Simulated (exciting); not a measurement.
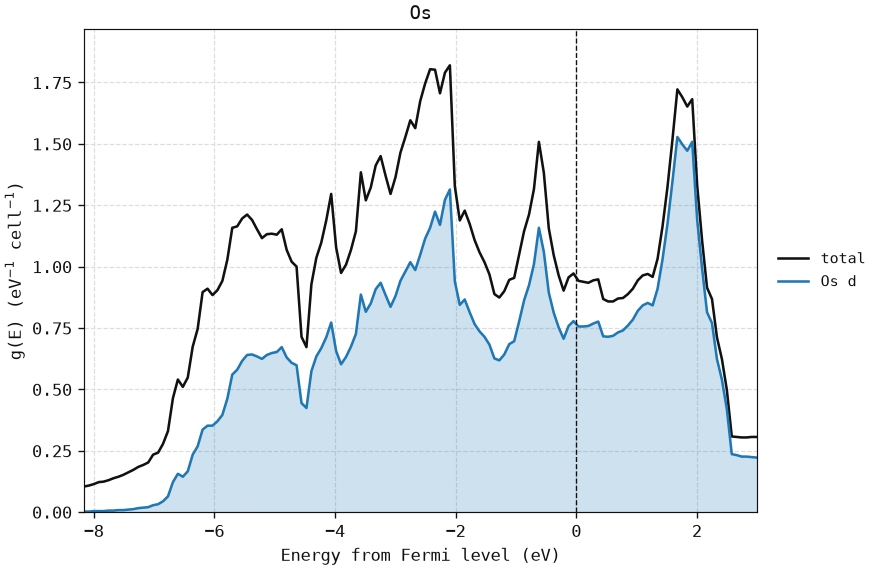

Density of states. Energies are counted from the Fermi level. The partial curves are projected inside the muffin-tin spheres; the rest of the total lies in parts that aren't drawn and between the spheres.

The exciting input:

```xml
<input>
  <title>Os</title>
  <structure speciespath="./" tshift="false" cartesian="true">
    <crystal scale="1">
      <basevect>0.000000000000 3.771027717529 3.771027717529</basevect>
      <basevect>3.771027717529 0.000000000000 3.771027717529</basevect>
      <basevect>3.771027717529 3.771027717529 0.000000000000</basevect>
    </crystal>
    <species speciesfile="Os.xml" rmt="2.3">
      <atom coord="0.000000000000 0.000000000000 0.000000000000" bfcmt="0 0 -8"/>
    </species>
  </structure>
  <groundstate do="fromscratch" ngridk="12 12 12" rgkmax="8" gmaxvr="14" lmaxapw="10" lmaxmat="10" lmaxvr="8" xctype="GGA_PBE" stype="Gaussian" swidth="0.00183747" nempty="20" ValenceRelativity="iora*" epsengy="1e-06" epspot="1e-06" maxscl="120" outputlevel="high">
    <spin reducebf="0.5"/>
  </groundstate>
  <properties>
    <dos nwdos="200" winddos="-0.3 0.3" inttype="tetra" ngrdos="100" nsmdos="0" lmirep="true"/>
  </properties>
</input>
```

System: fcc Os, space group Fm-3m (No. 225), 1 atom in the primitive cell, volume scaled by a factor 1.08.

exciting; PBE, all-electron LAPW+lo, shipped species files, valence relativity iora*, collinear spin, ferromagnetic start whose moments vanish, no spin-orbit coupling, 12×12×12 k mesh in the self-consistent step, Gaussian smearing of 0.05 eV.

**Metal or insulator, and how many states lie at the Fermi level?**

It is a metal. The density of states at the Fermi level is about 0.94 per eV and cell (mean within 0.25 eV).

**Which states dominate at the Fermi level?**

By projected weight, the states within 0.3 eV of the Fermi level are Os d almost alone (inside the spheres).

The density of states comes from the program's own step for it, whose mesh and broadening can differ from those of the self-consistent step. Spin-orbit coupling is left out, which matters for Os. This isn't the form of Os at room conditions, which is hcp.

Time and hardware: the exciting run behind this needed 3.9 min on one thread of Intel Xeon Platinum 8259CL (Skylake/Cascade Lake). Launch command: `OMP_NUM_THREADS=1 exciting_smp`. The host was shared with other jobs, which can slow a run.
